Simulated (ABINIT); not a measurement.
## SiC (scaled on purpose to 1.08 of the tabulated volume): shift of the fundamental gap against temperature, fitted and tested on a withheld row

System: SiC (scaled on purpose to 1.08 of the tabulated volume), 1 Si and 1 C in the cell, space group F-43m. Cell as run: a = 3.162, b = 3.162, c = 3.162 Å, angles 60.0, 60.0, 60.0°, 2 atoms.

Method: DFT PBE, scalar-relativistic, plane waves, PseudoDojo norm-conserving pseudopotentials (ABINIT 10.8.3). Settings shared by all rows: cutoff 41 Ha, 24×24×24 k-mesh, fixed occupations, 4×4×4 q-mesh, fine mesh 24×24×24, 14 bands, sternheimer 1, zcut 0.01 eV, froehlich correction on. The Fröhlich pole makes the plain sum converge as a + b/N at large N. The last two meshes, N = 16 and 24, extrapolate to a = -164 meV, against -170 meV with the analytic term on the densest mesh; coarser meshes do not yet follow the law. Without the analytic Fröhlich term at the zone centre the densest mesh gives -146 meV against -170 meV with it. The difference is the size of the analytic term on this mesh.

Non-adiabatic Allen-Heine-Cardona theory, fixed cell.

Computed values, one withheld:

```
temperature (K)  shift of the fundamental gap (meV)
              0                                -170
            100                                   ?
            200                                -179
            300                                -196
            400                                -220
            500                                -247
            600                                -278
            700                                -311
            800                                -345
```

Choose a law, fit it, and give the withheld shift of the fundamental gap (temperature = 100 K).

**Law.** In a one-oscillator model the gap shift follows the Bose–Einstein number n = 1/(exp(Θ/T) − 1). A scan over Θ on the fitted rows gives the least misfit at Θ = 760 K, and the rest is a straight line in n. In symbols, ΔE = c0 + c1 n, with shift of the fundamental gap in meV.

**Fit.** Least squares on 8 rows: the means are 0.262209 for n and -243.25 for the value; the sums about the means are Sxx = 0.378726 and Sxy = -103.754. So c1 = Sxy/Sxx = -273.96 and c0 = -243.25 − c1 × 0.262209 = -171.42.

```
temperature (K)         n  computed     fit  computed − fit
              0         0      -170  -171.4             1.4
            200  0.022883      -179  -177.7            -1.3
            300  0.086241      -196  -195.0            -1.0
            400   0.17587      -220  -219.6            -0.4
            500   0.27994      -247  -248.1             1.1
            600   0.39231      -278  -278.9             0.9
            700    0.5098      -311  -311.1             0.1
            800   0.63063      -345  -344.2            -0.8
```

An adiabatic single oscillator would have c0 = c1/2 = -137 meV; the fit has c0 = -171 meV. The two need not agree: several modes take part, and in a polar crystal a non-adiabatic part adds to the shift at all temperatures.

**Prediction.** At temperature = 100 K, n = 5.007e-4, so the law predicts -171.6 meV. The computed value is -171 meV, within one unit of its last digit of the prediction. The row lies between fitted rows, so this is an interpolation. The miss is of the size of the rounding of the printed values.

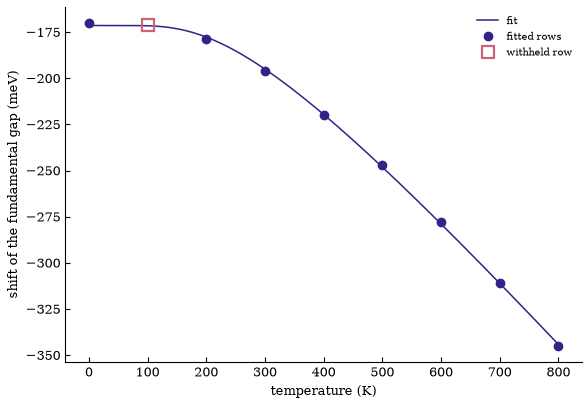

The rows, the fitted law and the withheld row.

Measured cost of this study's runs, whether or not they are used above (ABINIT, PBE, SiC, 2 atoms, cutoff 41 Ha, q-mesh 4×4×4), all on 5 MPI ranks of Intel Xeon at 2.80GHz (Skylake/Cascade Lake), shared host:

| run | k-mesh | dense mesh | wall time |
| --- | --- | --- | --- |
| phonons and first-order potentials by linear response | 8×8×8 | – | 26 min |
| electron-phonon self-energy | 24×24×24 | 24×24×24 | 81 s |

Each time is that of one step. Some steps read the files of earlier runs, which need not all be listed here.

[Launcher and loader lines and one remark on files are left out of these logs.]

[Logs are printed without paths, hosts, clocks, repeated set-up lines and the standing remarks that a program may print on its own settings, such as how far it seeks lower states.]

[Hosts, paths, dates, database ids (printed as entryN), source tags and the programs' standing remarks are cut or masked in the printed files.]
